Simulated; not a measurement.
## CH2BS (charge +1): molecular dynamics

CH2BS, charge +1, SMILES [CH2+]B=S, computed with RKS PBE0-D4/def2-SVP.

Figures and captions count atoms from 1; the log counts them from 0 in places.

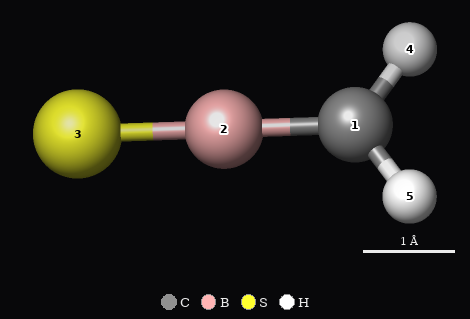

The structure as given in the input (ball-and-stick view, seen at a tilt; atoms are numbered from 1 in the order of the input). Bond lengths as drawn: B–C 1.45 Å, B–S 1.62 Å and C–H 1.09 Å.

**Input file**
```yaml
crystal:
  periodic: [false, false, false]
  atoms:
    - {symbol: C, position_ang: [-0.356460, 0.479840, -0.287520]}
    - {symbol: B, position_ang: [0.421810, -0.570370, 0.344860]}
    - {symbol: S, position_ang: [1.296590, -1.743200, 1.047160]}
    - {symbol: H, position_ang: [-0.360450, 1.515410, 0.043590]}
    - {symbol: H, position_ang: [-1.001490, 0.318320, -1.148090]}
basis:
  gaussian: {orbitals: def2-SVP}
total_charge: 1
hamiltonian: {xc: pbe0, dispersion: d4}
md: {n_steps: 30, timestep: 1.0, temperature: 1000, ensemble: nvt_nose_hoover, seed: 553, initial_velocities: maxwell_boltzmann}
```

Hardware: 1 CPU thread, shared host.

Command:
```bash
dft run in.yaml --threads 1 --pin off --events-out ev --progress --plain --max-ram 4352MiB
```

**Output**
```
Functional definition: PBE0
  name "PBE0"
  cite "Adamo & Barone, J. Chem. Phys. 110, 6158 (1999) doi:10.1063/1.478522"
  cite "Perdew, Burke & Ernzerhof, Phys. Rev. Lett. 77, 3865 (1996) doi:10.1103/PhysRevLett.77.3865"
  parent pbe
  parameter a = 0.25
  parameter kappa = 0.804
  parameter beta = 0.06672455060314922
  exchange = (1 - a)*pbe_x(kappa = kappa, mu = beta*pi^2/3) + a*exact_x
  correlation = pbe_c(beta = beta)
608 factors; integrals over basis functions are off by at most 3.7e-4 eV
mean field evaluation 1: about -12550.2101 eV, gradient 5.6e1 eV
mean field evaluation 2: about -12533.1928 eV, gradient 8.5e1 eV
mean field evaluation 4: about -12559.6356 eV, gradient 1.1e1 eV
mean field evaluation 8: about -12560.0180 eV, gradient 1.4e-1 eV
mean field -12560.01812197 eV, -461.5721524965 hartree, gradient 1.9e-5 eV, S^2 0.000000; 0 other end points of the search recorded, 0 dependent functions left out
the calculation of the forces begins
reference -12560.01814088 eV, -461.5721531914 hartree; 14, 14 occupied and 42, 42 virtual orbitals, 608 factors
md step     0: t =     0.00 fs  T =  1000.0 K  F+E_penalty+E_count = -12560.07618239 eV  E_kin = 0.387780 eV  conserved = -12559.68840239 eV  (26 SCF iters)
these checks for a lower state are left out or cut short: starts, cluster_reference, orbital_swaps, neighbouring_geometries, increment
608 factors; integrals over basis functions are off by at most 3.6e-4 eV
mean field evaluation 16: about -12559.9843 eV, gradient 2.1e0 eV
mean field -12559.99489333 eV, -461.5712988596 hartree, gradient 5.3e-5 eV, S^2 0.000000; 0 other end points of the search recorded, 0 dependent functions left out
the calculation of the forces begins
reference -12559.99491217 eV, -461.5712995520 hartree; 14, 14 occupied and 42, 42 virtual orbitals, 608 factors
md step     1: t =     1.00 fs  T =   943.6 K  F+E_penalty+E_count = -12560.05306966 eV  E_kin = 0.365928 eV  conserved = -12559.68714177 eV  (28 SCF iters, 3 dispersion substeps)
[... from here on the SCF iterations and repeated set-up lines of each step are left out, up to the last step ...]
md step     2: t =     2.00 fs  T =   799.3 K  F+E_penalty+E_count = -12559.99470435 eV  E_kin = 0.309942 eV  conserved = -12559.68476776 eV  (28 SCF iters, 3 dispersion substeps)
md step     3: t =     3.00 fs  T =   652.4 K  F+E_penalty+E_count = -12559.93650471 eV  E_kin = 0.252989 eV  conserved = -12559.68353576 eV  (28 SCF iters, 3 dispersion substeps)
md step     4: t =     4.00 fs  T =   554.6 K  F+E_penalty+E_count = -12559.89871890 eV  E_kin = 0.215078 eV  conserved = -12559.68368939 eV  (28 SCF iters, 3 dispersion substeps)
md step     5: t =     5.00 fs  T =   501.4 K  F+E_penalty+E_count = -12559.87931779 eV  E_kin = 0.194435 eV  conserved = -12559.68497512 eV  (28 SCF iters, 3 dispersion substeps)
md step     6: t =     6.00 fs  T =   447.0 K  F+E_penalty+E_count = -12559.85931965 eV  E_kin = 0.173346 eV  conserved = -12559.68612297 eV  (28 SCF iters, 3 dispersion substeps)
md step     7: t =     7.00 fs  T =   360.3 K  F+E_penalty+E_count = -12559.82441013 eV  E_kin = 0.139709 eV  conserved = -12559.68491584 eV  (28 SCF iters, 3 dispersion substeps)
md step     8: t =     8.00 fs  T =   289.2 K  F+E_penalty+E_count = -12559.79441476 eV  E_kin = 0.112159 eV  conserved = -12559.68253964 eV  (28 SCF iters, 3 dispersion substeps)
md step     9: t =     9.00 fs  T =   306.3 K  F+E_penalty+E_count = -12559.80197877 eV  E_kin = 0.118776 eV  conserved = -12559.68356664 eV  (28 SCF iters, 3 dispersion substeps)
md step    10: t =    10.00 fs  T =   382.5 K  F+E_penalty+E_count = -12559.83373016 eV  E_kin = 0.148322 eV  conserved = -12559.68588266 eV  (28 SCF iters, 3 dispersion substeps)
md step    11: t =    11.00 fs  T =   446.0 K  F+E_penalty+E_count = -12559.85756313 eV  E_kin = 0.172947 eV  conserved = -12559.68524498 eV  (27 SCF iters, 3 dispersion substeps)
md step    12: t =    12.00 fs  T =   503.2 K  F+E_penalty+E_count = -12559.87845159 eV  E_kin = 0.195124 eV  conserved = -12559.68415265 eV  (25 SCF iters, 3 dispersion substeps)
md step    13: t =    13.00 fs  T =   585.7 K  F+E_penalty+E_count = -12559.91067335 eV  E_kin = 0.227123 eV  conserved = -12559.68462140 eV  (26 SCF iters, 3 dispersion substeps)
md step    14: t =    14.00 fs  T =   683.3 K  F+E_penalty+E_count = -12559.94891326 eV  E_kin = 0.264980 eV  conserved = -12559.68531236 eV  (27 SCF iters, 3 dispersion substeps)
md step    15: t =    15.00 fs  T =   769.9 K  F+E_penalty+E_count = -12559.98261971 eV  E_kin = 0.298549 eV  conserved = -12559.68582105 eV  (27 SCF iters, 3 dispersion substeps)
md step    16: t =    16.00 fs  T =   822.5 K  F+E_penalty+E_count = -12560.00320199 eV  E_kin = 0.318943 eV  conserved = -12559.68643077 eV  (27 SCF iters, 3 dispersion substeps)
md step    17: t =    17.00 fs  T =   822.8 K  F+E_penalty+E_count = -12560.00263499 eV  E_kin = 0.319059 eV  conserved = -12559.68619535 eV  (26 SCF iters, 3 dispersion substeps)
md step    18: t =    18.00 fs  T =   784.7 K  F+E_penalty+E_count = -12559.98600603 eV  E_kin = 0.304285 eV  conserved = -12559.68478963 eV  (26 SCF iters, 3 dispersion substeps)
md step    19: t =    19.00 fs  T =   750.1 K  F+E_penalty+E_count = -12559.97223986 eV  E_kin = 0.290883 eV  conserved = -12559.68486841 eV  (26 SCF iters, 3 dispersion substeps)
md step    20: t =    20.00 fs  T =   713.3 K  F+E_penalty+E_count = -12559.95924547 eV  E_kin = 0.276599 eV  conserved = -12559.68659482 eV  (27 SCF iters, 3 dispersion substeps)
md step    21: t =    21.00 fs  T =   627.9 K  F+E_penalty+E_count = -12559.92499803 eV  E_kin = 0.243487 eV  conserved = -12559.68587624 eV  (27 SCF iters, 3 dispersion substeps)
md step    22: t =    22.00 fs  T =   517.0 K  F+E_penalty+E_count = -12559.87938752 eV  E_kin = 0.200498 eV  conserved = -12559.68362666 eV  (28 SCF iters, 3 dispersion substeps)
md step    23: t =    23.00 fs  T =   450.1 K  F+E_penalty+E_count = -12559.85302655 eV  E_kin = 0.174531 eV  conserved = -12559.68356620 eV  (27 SCF iters, 3 dispersion substeps)
md step    24: t =    24.00 fs  T =   436.1 K  F+E_penalty+E_count = -12559.84834405 eV  E_kin = 0.169130 eV  conserved = -12559.68461015 eV  (27 SCF iters, 3 dispersion substeps)
md step    25: t =    25.00 fs  T =   440.3 K  F+E_penalty+E_count = -12559.84995903 eV  E_kin = 0.170736 eV  conserved = -12559.68496114 eV  (27 SCF iters, 3 dispersion substeps)
md step    26: t =    26.00 fs  T =   441.6 K  F+E_penalty+E_count = -12559.85022282 eV  E_kin = 0.171232 eV  conserved = -12559.68509212 eV  (28 SCF iters, 3 dispersion substeps)
md step    27: t =    27.00 fs  T =   432.8 K  F+E_penalty+E_count = -12559.84643121 eV  E_kin = 0.167828 eV  conserved = -12559.68508536 eV  (28 SCF iters, 3 dispersion substeps)
md step    28: t =    28.00 fs  T =   418.9 K  F+E_penalty+E_count = -12559.83983917 eV  E_kin = 0.162433 eV  conserved = -12559.68427816 eV  (28 SCF iters, 3 dispersion substeps)
md step    29: t =    29.00 fs  T =   425.7 K  F+E_penalty+E_count = -12559.84167558 eV  E_kin = 0.165061 eV  conserved = -12559.68389444 eV  (28 SCF iters, 3 dispersion substeps)
these checks for a lower state are left out or cut short: starts, cluster_reference, orbital_swaps, neighbouring_geometries, increment
608 factors; integrals over basis functions are off by at most 3.9e-4 eV
mean field -12559.79760661 eV, -461.5640487065 hartree, gradient 6.1e-5 eV, S^2 0.000000; 0 other end points of the search recorded, 0 dependent functions left out
the calculation of the forces begins
reference -12559.79762511 eV, -461.5640493861 hartree; 14, 14 occupied and 42, 42 virtual orbitals, 608 factors
608 factors; integrals over basis functions are off by at most 3.9e-4 eV
mean field evaluation 192: about -12559.7976 eV, gradient 1.7e-2 eV
mean field -12559.79760661 eV, -461.5640487065 hartree, gradient 6.1e-5 eV, S^2 0.000000; 1 other end points of the search recorded, 0 dependent functions left out
the calculation of the forces begins
reference -12559.79762511 eV, -461.5640493861 hartree; 14, 14 occupied and 42, 42 virtual orbitals, 608 factors
md step    30: t =    30.00 fs  T =   458.0 K  F+E_penalty+E_count = -12559.85526873 eV  E_kin = 0.177599 eV  conserved = -12559.68539622 eV  (27 SCF iters, 3 dispersion substeps)
```

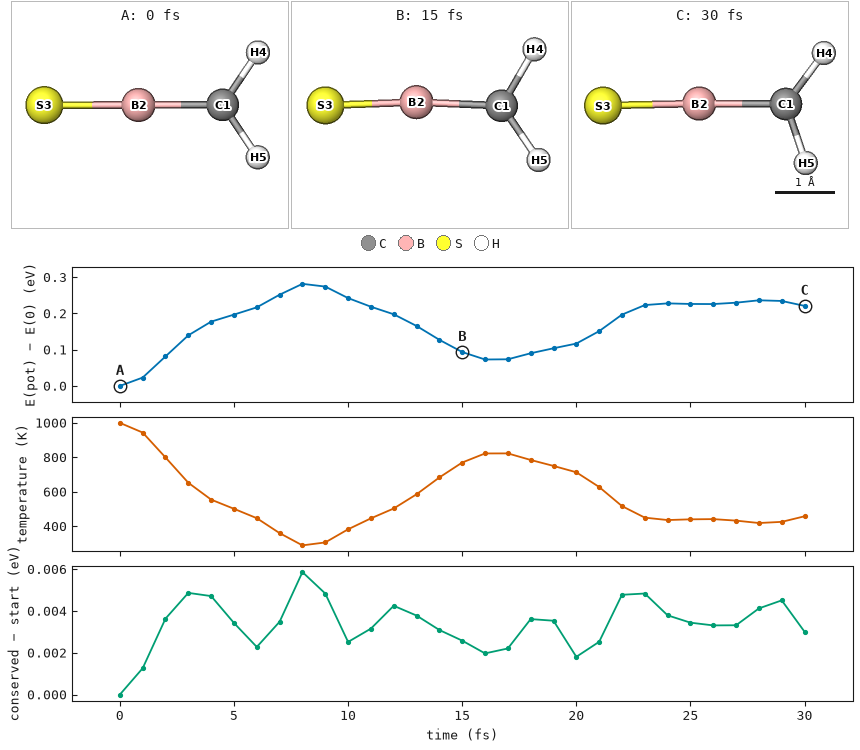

Frames of the molecular dynamics (ball-and-stick, seen on its broad side) above the curves, on which the letters mark them. The trajectory kept here has 31 frames over 30 fs. The temperature starts at 1000 K, ranges from 289 to 1000 K and averages 582 K over the second half. The potential energy ends 0.221 eV above its first value. The conserved quantity stays within 0.0059 eV. After an unweighted best fit of the last frame on the first, the root-mean-square displacement is 0.16 Å.

```
Total energy: -12559.85528722 eV, -461.5661684298 hartree
Atom 0 at    -0.323975     0.542702    -0.358315 Å, force     0.692927    -1.588434     2.204111 eV/Å
Atom 1 at     0.255345    -0.593143     0.504303 Å, force     1.330380     0.093956    -0.103409 eV/Å
Atom 2 at     1.333526    -1.756047     1.026897 Å, force    -1.449356     1.367368    -0.582977 eV/Å
Atom 3 at    -0.255339     1.625621    -0.161312 Å, force     0.074579    -0.109872    -0.230638 eV/Å
Atom 4 at    -0.883261     0.111880    -1.165047 Å, force    -0.648530     0.236981    -1.287087 eV/Å
Dipole moment:    -0.558901     0.724463    -0.435158 e Å
```

**Trajectory as extended XYZ (Å, eV, eV/Å), 18 of the 31 frames kept, from step=0 to step=30**
```
5
Properties=species:S:1:pos:R:3:forces:R:3 step=0 time_fs=0.0 energy=-12560.07618 temperature=1000.0
C    -0.3565    0.4798   -0.2875   -0.4805   0.6292  -0.3948
B     0.4218   -0.5704    0.3449    0.7525  -1.0047   0.6088
S     1.2966   -1.7432    1.0472   -0.1329   0.1761  -0.1052
H    -0.3604    1.5154    0.0436    0.1356   0.4830   0.3271
H    -1.0015    0.3183   -1.1481   -0.2747  -0.2836  -0.4358
5
Properties=species:S:1:pos:R:3:forces:R:3 step=2 time_fs=2.0 energy=-12559.99470 temperature=799.3
C    -0.3563    0.4652   -0.2792   -1.2817   0.8024  -2.3137
B     0.4133   -0.5586    0.3537    1.1324  -1.9889   1.0972
S     1.2952   -1.7398    1.0428   -0.1588   0.2751  -0.1324
H    -0.2542    1.4889    0.0662   -0.2465   0.6624   0.1446
H    -0.9738    0.2838   -1.2258    0.5546   0.2489   1.2043
5
Properties=species:S:1:pos:R:3:forces:R:3 step=4 time_fs=4.0 energy=-12559.89872 temperature=554.6
C    -0.3599    0.4534   -0.2779   -0.7482   1.7479  -2.2986
B     0.4087   -0.5538    0.3664    1.0102  -2.2372   1.1788
S     1.2936   -1.7360    1.0382    0.0050   0.1217  -0.0088
H    -0.1577    1.4851    0.0935   -0.6914  -0.1273  -0.3477
H    -0.9273    0.2580   -1.2609    0.4244   0.4949   1.4763
5
Properties=species:S:1:pos:R:3:forces:R:3 step=5 time_fs=5.0 energy=-12559.87932 temperature=501.4
C    -0.3628    0.4494   -0.2801   -0.0267   2.0465  -1.6031
B     0.4078   -0.5544    0.3744    0.7207  -2.0218   1.0290
S     1.2928   -1.7341    1.0360    0.1638  -0.0598   0.1098
H    -0.1182    1.4835    0.1034   -0.9038  -0.4482  -0.5534
H    -0.8971    0.2519   -1.2570    0.0460   0.4833   1.0176
5
Properties=species:S:1:pos:R:3:forces:R:3 step=7 time_fs=7.0 energy=-12559.82441 temperature=360.3
C    -0.3679    0.4464   -0.2875    1.7448   1.9078   0.6217
B     0.4076   -0.5606    0.3928   -0.1841  -1.1004   0.4283
S     1.2914   -1.7303    1.0315    0.6080  -0.5993   0.4315
H    -0.0667    1.4663    0.1061   -1.1167  -0.4183  -0.6741
H    -0.8405    0.2524   -1.2279   -1.0521   0.2102  -0.8074
5
Properties=species:S:1:pos:R:3:forces:R:3 step=9 time_fs=9.0 energy=-12559.80198 temperature=306.3
C    -0.3678    0.4492   -0.2933    2.2631   0.6022   1.2253
B     0.4067   -0.5707    0.4127   -1.1401   0.0097  -0.2949
S     1.2907   -1.7273    1.0276    1.1177  -1.2409   0.7816
H    -0.0569    1.4354    0.0842   -0.8972   0.5670  -0.3383
H    -0.8221    0.2614   -1.2266   -1.3436   0.0620  -1.3736
5
Properties=species:S:1:pos:R:3:forces:R:3 step=11 time_fs=11.0 energy=-12559.85756 temperature=446.0
C    -0.3607    0.4539   -0.2957    1.0844  -0.9494  -0.7234
B     0.4018   -0.5808    0.4316   -1.7476   0.8785  -0.8314
S     1.2914   -1.7258    1.0247    1.5061  -1.7409   1.0301
H    -0.0808    1.4266    0.0497   -0.4912   1.5657   0.1047
H    -0.8517    0.2737   -1.2713   -0.3518   0.2462   0.4200
5
Properties=species:S:1:pos:R:3:forces:R:3 step=12 time_fs=12.0 energy=-12559.87845 temperature=503.2
C    -0.3556    0.4554   -0.2974    0.5539  -0.9409  -1.3903
B     0.3972   -0.5849    0.4401   -1.8571   1.1446  -0.9807
S     1.2924   -1.7258    1.0236    1.5953  -1.8593   1.0811
H    -0.1007    1.4430    0.0331   -0.4216   1.3896   0.1231
H    -0.8742    0.2829   -1.2923    0.1295   0.2661   1.1669
5
Properties=species:S:1:pos:R:3:forces:R:3 step=14 time_fs=14.0 energy=-12559.94891 temperature=683.3
C    -0.3443    0.4565   -0.3043   -0.0002   0.6010  -1.3494
B     0.3829   -0.5898    0.4543   -1.6693   1.2603  -1.0294
S     1.2958   -1.7274    1.0225    1.4946  -1.7483   1.0073
H    -0.1527    1.5090    0.0022   -0.4022  -0.1837  -0.1367
H    -0.9125    0.3084   -1.2974    0.5771   0.0706   1.5083
5
Properties=species:S:1:pos:R:3:forces:R:3 step=16 time_fs=16.0 energy=-12560.00320 temperature=822.5
C    -0.3329    0.4596   -0.3152   -0.0958   2.0110  -0.1062
B     0.3627   -0.5904    0.4650   -1.0550   0.9060  -0.8364
S     1.3010   -1.7311    1.0226    1.0459  -1.2226   0.7348
H    -0.2194    1.5694   -0.0334   -0.1100  -1.3743  -0.2110
H    -0.9307    0.3362   -1.2482    0.2149  -0.3201   0.4188
5
Properties=species:S:1:pos:R:3:forces:R:3 step=18 time_fs=18.0 energy=-12559.98601 temperature=784.7
C    -0.3217    0.4688   -0.3265    0.1297   2.0296   1.3735
B     0.3388   -0.5878    0.4727   -0.2286   0.3290  -0.5485
S     1.3075   -1.7363    1.0236    0.3922  -0.4828   0.3654
H    -0.2899    1.5807   -0.0763    0.3587  -1.1390   0.0370
H    -0.9422    0.3517   -1.1846   -0.6520  -0.7369  -1.2275
5
Properties=species:S:1:pos:R:3:forces:R:3 step=19 time_fs=19.0 energy=-12559.97224 temperature=750.1
C    -0.3159    0.4759   -0.3307   -0.0652   1.3828   1.4463
B     0.3263   -0.5859    0.4757    0.2003   0.0301  -0.3978
S     1.3109   -1.7392    1.0243    0.0460  -0.1052   0.1782
H    -0.3212    1.5686   -0.0980    0.5586  -0.4655   0.2421
H    -0.9553    0.3498   -1.1668   -0.7398  -0.8421  -1.4689
5
Properties=species:S:1:pos:R:3:forces:R:3 step=21 time_fs=21.0 energy=-12559.92500 temperature=627.9
C    -0.3051    0.4927   -0.3361   -1.3563  -0.7544   0.0937
B     0.3022   -0.5823    0.4809    0.9719  -0.4754  -0.1264
S     1.3178   -1.7449    1.0257   -0.5904   0.5618  -0.1532
H    -0.3666    1.5396   -0.1325    0.7199   1.3072   0.5985
H    -0.9994    0.3221   -1.1698    0.2549  -0.6391  -0.4126
5
Properties=species:S:1:pos:R:3:forces:R:3 step=23 time_fs=23.0 energy=-12559.85303 temperature=450.1
C    -0.2985    0.5075   -0.3411   -2.3874  -1.4018  -0.7573
B     0.2815   -0.5803    0.4856    1.5231  -0.7728   0.0588
S     1.3240   -1.7500    1.0270   -1.0812   1.0532  -0.3964
H    -0.3849    1.5558   -0.1454    0.7170   1.2463   0.4513
H    -1.0341    0.2707   -1.1890    1.2286  -0.1249   0.6436
5
Properties=species:S:1:pos:R:3:forces:R:3 step=25 time_fs=25.0 energy=-12559.84996 temperature=440.3
C    -0.2993    0.5181   -0.3482   -2.3152  -0.2962  -0.1833
B     0.2661   -0.5811    0.4905    1.8045  -0.8050   0.1315
S     1.3289   -1.7538    1.0278   -1.3983   1.3562  -0.5466
H    -0.3757    1.6152   -0.1420    0.7024  -0.5257  -0.0424
H    -1.0243    0.2140   -1.1863    1.2066   0.2707   0.6408
5
Properties=species:S:1:pos:R:3:forces:R:3 step=26 time_fs=26.0 energy=-12559.85022 temperature=441.6
C    -0.3026    0.5229   -0.3522   -1.7906   0.1140   0.4730
B     0.2608   -0.5825    0.4931    1.8389  -0.7109   0.1206
S     1.3307   -1.7551    1.0280   -1.4914   1.4396  -0.5899
H    -0.3609    1.6417   -0.1397    0.6227  -1.1750  -0.2400
H    -1.0014    0.1887   -1.1751    0.8204   0.3322   0.2364
5
Properties=species:S:1:pos:R:3:forces:R:3 step=28 time_fs=28.0 energy=-12559.83984 temperature=418.9
C    -0.3129    0.5328   -0.3584   -0.1640   0.1061   2.0248
B     0.2551   -0.5872    0.4987    1.7042  -0.3554   0.0296
S     1.3330   -1.7565    1.0278   -1.5506   1.4797  -0.6203
H    -0.3146    1.6583   -0.1432    0.3341  -1.3812  -0.4038
H    -0.9373    0.1471   -1.1516   -0.3237   0.1508  -1.0303
5
Properties=species:S:1:pos:R:3:forces:R:3 step=30 time_fs=30.0 energy=-12559.85527 temperature=458.0
C    -0.3240    0.5427   -0.3583    0.6929  -1.5884   2.2041
B     0.2553   -0.5931    0.5043    1.3304   0.0940  -0.1034
S     1.3335   -1.7560    1.0269   -1.4494   1.3674  -0.5830
H    -0.2553    1.6256   -0.1613    0.0746  -0.1099  -0.2306
H    -0.8833    0.1119   -1.1650   -0.6485   0.2370  -1.2871
```

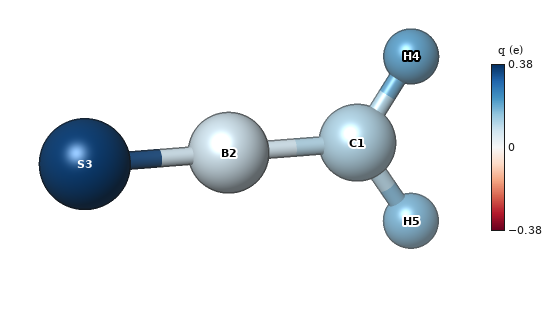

Mulliken charges, as the colour of each atom (ball-and-stick view, seen at a tilt; atoms are numbered from 1 in the order of the input). By element: C +0.13, B +0.08, S +0.36 and H +0.20 to +0.23 e.

**Results in brief**

- outcome: finished
- mean temperature over the second half: 582 K
- trajectory: 30 steps, 30 fs
- ensemble: nvt_nose_hoover
- temperature in the input: 1000 K
- time step: 1.0 fs
- potential energy (last step): −12559.8553 eV
- mean-field energy (last step): −12559.7976 eV
- dispersion energy (last step): −0.0577 eV
- SCF solution under orbital rotations (last step): stable
- largest force (length of the vector) (last step): 2.804 eV/Å
- wall time: 30 s
- peak memory: 0.14 GiB

So short a trajectory is not equilibrated. The mean temperature stays far from the 1000 K of the thermostat over the second half: the run isn't equilibrated.

Hardware: one thread of Intel Xeon at 2.3 GHz. The machine was shared with other jobs. The program was a development build.
